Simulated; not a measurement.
# C₃H₄F radical: one molecule under many settings, part 2 of 2

Gaussian basis; the settings change from run to run.

### Step 7. wB97X/ANO-RCC-VTZP

Set apart from the defaults: the search for lower states set to full.

in.yaml reads:

```yaml
crystal:
  periodic: [false, false, false]
  atoms:
    - {symbol: C, position_ang: [-0.125735, 1.371019, -0.737142]}
    - {symbol: C, position_ang: [-0.202900, 0.090246, -0.506428]}
    - {symbol: C, position_ang: [0.324686, -0.576818, 0.721367]}
    - {symbol: F, position_ang: [-0.670305, -1.338210, 1.310593]}
    - {symbol: H, position_ang: [-0.389642, 2.069203, -1.516720]}
    - {symbol: H, position_ang: [-0.663619, -0.574489, -1.243899]}
    - {symbol: H, position_ang: [0.674594, 0.158750, 1.448354]}
    - {symbol: H, position_ang: [1.145120, -1.256801, 0.468176]}
basis:
  gaussian: {orbitals: ANO-RCC-VTZP}
magnetization: {spin_polarized: true, initial_magnetization: 1}
hamiltonian: {xc: {name: wB97X}}
scf: {lower_state_search: full}
output: {forces: true}
```

Launch:

```
> dft run in.yaml --threads 2 --pin off --events-out ev --progress --plain --max-ram 32768MiB --backend cpu
```

Log:

```text
Functional definition: wB97X
  name "wB97X"
  cite "Chai & Head-Gordon, J. Chem. Phys. 128, 084106 (2008) doi:10.1063/1.2834918"
  cite "Becke, J. Chem. Phys. 107, 8554 (1997) doi:10.1063/1.475007"
  parameter omega = 0.3/bohr
  parameter cx = 0.157706
  parameter cx1 = 0.726479
  parameter cx2 = 1.04760
  parameter cx3 = -5.70635
  parameter cx4 = 13.2794
  parameter css1 = -4.33879
  parameter css2 = 18.2308
  parameter css3 = -31.7430
  parameter css4 = 17.2901
  parameter cos1 = 2.37031
  parameter cos2 = -11.3995
  parameter cos3 = 6.58405
  parameter cos4 = -3.78132
  # The coefficients of nought are those of the uniform gas.
  exchange = spin_sum(e_x_unif_sr(omega)*poly(b97_u_x, 1 - cx, cx1, cx2, cx3, cx4)) + cx*exact_x_sr(omega)
      + exact_x_lr(omega)
  correlation = spin_sum(e_c_pw_same_spin*poly(b97_u_same, 1, css1, css2, css3, css4))
      + integral(e_c_pw_opposite_spin*poly(b97_u_opposite, 1, cos1, cos2, cos3, cos4))
1078 factors; their error is unknown
298 factors; integrals over basis functions are off by at most 1.3e-5 eV
mean field evaluation 1: about -5892.3075 eV, gradient 2.3e1 eV
mean field evaluation 2: about -5893.6998 eV, gradient 1.7e1 eV
mean field evaluation 4: about -5894.6570 eV, gradient 1.3e0 eV
mean field evaluation 8: about -5894.6764 eV, gradient 1.7e-1 eV
mean field evaluation 16: about -5894.6618 eV, gradient 5.5e-4 eV
mean field evaluation 32: about -5894.6708 eV, gradient 8.2e-1 eV
mean field evaluation 64: about -5894.4306 eV, gradient 5.4e0 eV
mean field -5894.66182028 eV, -216.6248263500 hartree, gradient 7.4e-5 eV, S^2 0.764748; 3 other end points of the search recorded, 0 dependent functions left out
the calculation of the forces begins
reference -5894.66177648 eV, -216.6248247403 hartree; 16, 15 occupied and 160, 161 virtual orbitals, 1078 factors
Total energy: -5894.66177648 eV, -216.6248247403 hartree
Relativity: scalar
Atom 0 at    -0.125735     1.371019    -0.737142 Å, force    -0.000090    -0.087981     0.019539 eV/Å
Atom 1 at    -0.202900     0.090246    -0.506428 Å, force    -0.105430     0.088195    -0.197215 eV/Å
Atom 2 at     0.324686    -0.576818     0.721367 Å, force     0.314780     0.071071     0.021615 eV/Å
Atom 3 at    -0.670305    -1.338210     1.310593 Å, force    -0.144320    -0.096771     0.081934 eV/Å
Atom 4 at    -0.389642     2.069203    -1.516720 Å, force     0.000379    -0.022704     0.014741 eV/Å
Atom 5 at    -0.663619    -0.574489    -1.243899 Å, force     0.032459     0.059992     0.048836 eV/Å
Atom 6 at     0.674594     0.158750     1.448354 Å, force    -0.030853    -0.056655    -0.023085 eV/Å
Atom 7 at     1.145120    -1.256801     0.468176 Å, force    -0.066926     0.044853     0.033635 eV/Å
Dipole moment:     0.207839     0.152857    -0.285236 e Å
```

Run time: 36 s. Hardware: 2 threads of AMD EPYC 7R13, shared host; peak memory 0.72 GiB.

Largest force 0.323 eV/Å, dipole 1.85 D, ⟨S²⟩ 0.765.

### Step 8. LC-wPBE/6-31G

This run has multiplicity 4, density fitting with cc-pVTZ-jkfit, a point charge of -1.00 e beside it.

Edit in.yaml of step 7 so:

```diff
@@ -12,6 +12,4 @@
 basis:
-  gaussian: {orbitals: ANO-RCC-VTZP}
-magnetization: {spin_polarized: true, initial_magnetization: 1}
-hamiltonian: {xc: {name: wB97X}}
-scf: {lower_state_search: full}
-output: {forces: true}
+  gaussian: {orbitals: 6-31G, fitting: {mean_field: cc-pVTZ-jkfit}, point_charges: [{charge: -1.00, position_ang: [4.562, 0.053, -0.103]}]}
+magnetization: {spin_polarized: true, initial_magnetization: 3}
+hamiltonian: {xc: {name: LC-wPBE}}
```

The command is unchanged.

Log:

```text
Functional definition: LC-wPBE
  name "LC-wPBE"
  cite "Vydrov & Scuseria, J. Chem. Phys. 125, 234109 (2006) doi:10.1063/1.2409292"
  cite "Heyd & Scuseria, J. Chem. Phys. 120, 7274 (2004) doi:10.1063/1.1668634"
  cite "Ernzerhof & Perdew, J. Chem. Phys. 109, 3313 (1998) doi:10.1063/1.476928"
  cite "Perdew, Burke & Ernzerhof, Phys. Rev. Lett. 77, 3865 (1996) doi:10.1103/PhysRevLett.77.3865"
  parent pbe
  parameter omega = 0.4/bohr
  exchange = pbe_x_sr(omega) + exact_x_lr(omega)
  correlation = pbe_c
436 factors; integrals over basis functions are off by at most 4.7e-3 eV
436 factors; integrals over basis functions are off by at most 7.5e-7 eV
mean field evaluation 1: about -5877.6441 eV, gradient 2.0e1 eV
mean field evaluation 2: about -5879.4001 eV, gradient 1.5e1 eV
mean field evaluation 4: about -5880.4558 eV, gradient 1.8e0 eV
mean field evaluation 8: about -5880.5367 eV, gradient 9.3e-2 eV
mean field evaluation 16: about -5880.5369 eV, gradient 8.3e-5 eV
mean field -5880.53691668 eV, -216.1057457169 hartree, gradient 8.3e-5 eV, S^2 3.757444; 0 other end points of the search recorded, 0 dependent functions left out
reference -5880.53691668 eV, -216.1057457171 hartree; 17, 14 occupied and 27, 30 virtual orbitals, 436 factors
Total energy: -5880.53691668 eV, -216.1057457171 hartree
```

Run time: 1 s. Hardware: 2 threads of AMD EPYC 7R13, shared host.

⟨S²⟩ 3.757.

### Step 9. CAM-B3LYP/def2-TZVPP

Options: restricted open-shell orbitals, a grid of angular degree 11, a point charge of 2.00 e beside it, D3(BJ) dispersion, relativity set to scalar, the search for lower states set to light.

Edit in.yaml of step 8 so:

```diff
@@ -12,4 +12,6 @@
 basis:
-  gaussian: {orbitals: 6-31G, fitting: {mean_field: cc-pVTZ-jkfit}, point_charges: [{charge: -1.00, position_ang: [4.562, 0.053, -0.103]}]}
-magnetization: {spin_polarized: true, initial_magnetization: 3}
-hamiltonian: {xc: {name: LC-wPBE}}
+  gaussian: {orbitals: def2-TZVPP, final_grid: {core_spheres: 5, valence_spheres: 4, degree: 11}, point_charges: [{charge: 2.00, position_ang: [3.936, -0.783, 0.606]}]}
+magnetization: {spin_polarized: false, initial_magnetization: 1}
+hamiltonian: {xc: {name: CAM-B3LYP}, dispersion: d3bj, pseudopotentials: {relativity: scalar}}
+scf: {lower_state_search: light}
+output: {forces: true}
```

Launched as before.

Log:

```text
Functional definition: CAM-B3LYP
  name "CAM-B3LYP"
  cite "Yanai, Tew & Handy, Chem. Phys. Lett. 393, 51 (2004) doi:10.1016/j.cplett.2004.06.011"
  cite "Iikura, Tsuneda, Yanai & Hirao, J. Chem. Phys. 115, 3540 (2001) doi:10.1063/1.1383587"
  cite "Becke, Phys. Rev. A 38, 3098 (1988) doi:10.1103/PhysRevA.38.3098"
  cite "Lee, Yang & Parr, Phys. Rev. B 37, 785 (1988) doi:10.1103/PhysRevB.37.785"
  cite "Vosko, Wilk & Nusair, Can. J. Phys. 58, 1200 (1980) doi:10.1139/p80-159"
  parameter alpha = 0.19
  parameter beta = 0.46
  parameter omega = 0.33/bohr
  parameter ac = 0.81
  # Exact exchange under (alpha + beta erf(omega r))/r, Becke's under what is left of 1/r.
  exchange = (1 - alpha - beta)*b88_x + beta*b88_x_sr(omega) + alpha*exact_x + beta*exact_x_lr(omega)
  correlation = (1 - ac)*vwn5_c + ac*lyp_c
932 factors; their error is unknown
228 factors; integrals over basis functions are off by at most 1.4e-5 eV
mean field evaluation 1: about -5890.1522 eV, gradient 3.8e1 eV
mean field evaluation 2: about -5891.1689 eV, gradient 3.3e1 eV
mean field evaluation 4: about -5893.5808 eV, gradient 2.3e0 eV
mean field evaluation 8: about -5893.6143 eV, gradient 9.5e-2 eV
mean field evaluation 16: about -5893.6123 eV, gradient 1.2e-4 eV
mean field -5893.61234723 eV, -216.5862589268 hartree, gradient 5.9e-5 eV, S^2 0.750000; 0 other end points of the search recorded, 0 dependent functions left out
the calculation of the forces begins
reference -5893.61244727 eV, -216.5862626033 hartree; 16, 15 occupied and 164, 165 virtual orbitals, 932 factors
Total energy: -5893.69526449 eV, -216.5893060797 hartree
Relativity: scalar
Atom 0 at    -0.125735     1.371019    -0.737142 Å, force     0.232543    -0.334350     0.005685 eV/Å
Atom 1 at    -0.202900     0.090246    -0.506428 Å, force     0.117260     0.006930    -0.367464 eV/Å
Atom 2 at     0.324686    -0.576818     0.721367 Å, force    -1.385814     0.440997     0.630423 eV/Å
Atom 3 at    -0.670305    -1.338210     1.310593 Å, force     1.050725     0.279538    -0.325084 eV/Å
Atom 4 at    -0.389642     2.069203    -1.516720 Å, force    -0.080337     0.073021     0.117010 eV/Å
Atom 5 at    -0.663619    -0.574489    -1.243899 Å, force     0.010858     0.102227     0.131485 eV/Å
Atom 6 at     0.674594     0.158750     1.448354 Å, force    -0.137416     0.143850     0.077081 eV/Å
Atom 7 at     1.145120    -1.256801     0.468176 Å, force     0.809238    -0.645164    -0.252450 eV/Å
Dipole moment:    -0.379988     0.371890    -0.398882 e Å
```

Run time: 6 s. Hardware: 2 threads of AMD EPYC 7R13, shared host; peak memory 0.43 GiB.

Largest force 1.585 eV/Å, dipole 3.19 D.

### Step 10. B2GP-PLYP/def2-SVPD

Options: a grid of angular degree 11, finite nuclei.

Edit in.yaml of step 9 so:

```diff
@@ -12,6 +12,5 @@
 basis:
-  gaussian: {orbitals: def2-TZVPP, final_grid: {core_spheres: 5, valence_spheres: 4, degree: 11}, point_charges: [{charge: 2.00, position_ang: [3.936, -0.783, 0.606]}]}
-magnetization: {spin_polarized: false, initial_magnetization: 1}
-hamiltonian: {xc: {name: CAM-B3LYP}, dispersion: d3bj, pseudopotentials: {relativity: scalar}}
-scf: {lower_state_search: light}
+  gaussian: {orbitals: def2-SVPD, final_grid: {core_spheres: 5, valence_spheres: 4, degree: 11}, nuclear_model: gaussian}
+magnetization: {spin_polarized: true, initial_magnetization: 1}
+hamiltonian: {xc: {name: B2GP-PLYP}}
 output: {forces: true}
```

Launched as before.

Log:

```text
Functional definition: B2GP-PLYP
  name "B2GP-PLYP"
  cite "Karton, Tarnopolsky, Lamère, Schatz & Martin, J. Phys. Chem. A 112, 12868 (2008) doi:10.1021/jp801805p"
  cite "Becke, Phys. Rev. A 38, 3098 (1988) doi:10.1103/PhysRevA.38.3098"
  cite "Lee, Yang & Parr, Phys. Rev. B 37, 785 (1988) doi:10.1103/PhysRevB.37.785"
  parameter a = 0.65
  parameter c = 0.36
  exchange = (1 - a)*b88_x + a*exact_x
  correlation = (1 - c)*lyp_c + c*(mp2_os + mp2_ss)
1144 factors; integrals over basis functions are off by at most 9.1e-4 eV
mean field evaluation 1: about -5870.1949 eV, gradient 2.0e1 eV
mean field evaluation 2: about -5870.2340 eV, gradient 2.0e1 eV
mean field evaluation 4: about -5872.2865 eV, gradient 2.6e0 eV
mean field evaluation 8: about -5872.3497 eV, gradient 3.1e-1 eV
mean field evaluation 16: about -5872.3598 eV, gradient 7.5e-3 eV
mean field -5872.35984353 eV, -215.8052438211 hartree, gradient 3.1e-6 eV, S^2 0.791875; 0 other end points of the search recorded, 0 dependent functions left out
4 core orbitals not correlated: weight in the atoms' cores, before any rotation towards them, 1.000 or more for the frozen orbitals, at most 0.000 for the correlated occupied ones
reference -5872.35995831 eV, -215.8052480394 hartree; 12, 11 occupied and 99, 100 virtual orbitals, 1144 factors
second order -18.27478476 eV of doubles, -0.00000000 eV of singles
the calculation of the forces begins
Total energy: -5878.93888083 eV, -216.0470189825 hartree
Atom 0 at    -0.125735     1.371019    -0.737142 Å, force     0.066839     0.505544     0.024533 eV/Å
Atom 1 at    -0.202900     0.090246    -0.506428 Å, force     0.011786    -0.393086    -0.001332 eV/Å
Atom 2 at     0.324686    -0.576818     0.721367 Å, force     0.158478    -0.019135     0.027379 eV/Å
Atom 3 at    -0.670305    -1.338210     1.310593 Å, force    -0.261618    -0.185594     0.147376 eV/Å
Atom 4 at    -0.389642     2.069203    -1.516720 Å, force    -0.057431     0.098843    -0.135932 eV/Å
Atom 5 at    -0.663619    -0.574489    -1.243899 Å, force    -0.092016    -0.055005    -0.100108 eV/Å
Atom 6 at     0.674594     0.158750     1.448354 Å, force     0.047563     0.114184     0.051988 eV/Å
Atom 7 at     1.145120    -1.256801     0.468176 Å, force     0.126400    -0.065751    -0.013904 eV/Å
Dipole moment:     0.214875     0.166077    -0.290882 e Å
```

Wall time 10 s (2 threads of AMD EPYC 7R13, shared host); peak memory 0.45 GiB.

Largest force 0.511 eV/Å, dipole 1.91 D, ⟨S²⟩ 0.792.

### Step 11. All runs side by side

```csv
level,charge,multiplicity,geometry,functions,energy (eV),time
HSE06/cc-pVTZ,0,2,relaxed,176,-5885.227,3.4 s
PBE0-DH/STO-3G,0,2,relaxed,24,-5803.880,2.1 s
B3LYP/pcseg-2,0,2,scaled,176,-5890.228,2.5 s
B3LYP/cc-pVDZ,0,2,shaken,76,-5888.402,1.6 s
B2PLYP/def2-TZVP,0,2,relaxed,148,-5887.808,5.5 s
wB97X/ANO-RCC-VTZP,0,2,relaxed,176,-5894.662,36 s
LC-wPBE/6-31G,0,4,"relaxed, point charge",44,-5880.537,1 s
CAM-B3LYP/def2-TZVPP,0,2,"relaxed, point charge",180,-5893.695,6 s
B2GP-PLYP/def2-SVPD,0,2,relaxed,115,-5878.939,10 s
```

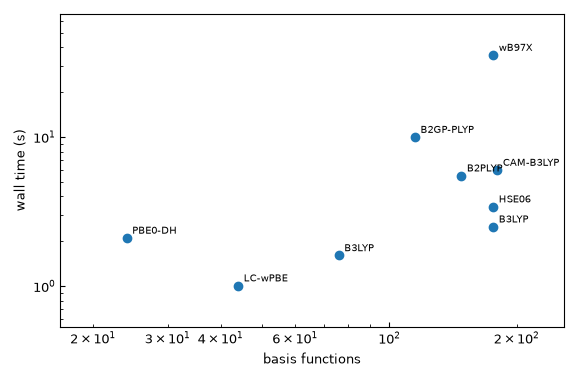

Wall time against the number of basis functions (shared host).

### Step 12. What came out

The summary covers parts 1 to 2.

| quantity | value |
| --- | --- |
| runs | 9 |
| quickest | LC-wPBE/6-31G, 1 s |
| slowest | wB97X/ANO-RCC-VTZP, 36 s |
| spread of total energies, same state and geometry | 90.8 eV |
| dipole, same state and geometry | 1.09 to 1.91 D |

In words: wB97X/ANO-RCC-VTZP took 35 times as long as LC-wPBE/6-31G. The jobs differ in tasks and options as well as level. Total energies at one charge and spin differ by 91 eV between levels, so only differences within one level mean anything. At the PBE0-D4/def2-TZVP geometry and in the same state, runs without warnings or point charges leave forces up to 1.56 eV/Å (PBE0-DH/STO-3G). At that geometry and state the dipole changes by 76 % between the lowest and highest value.
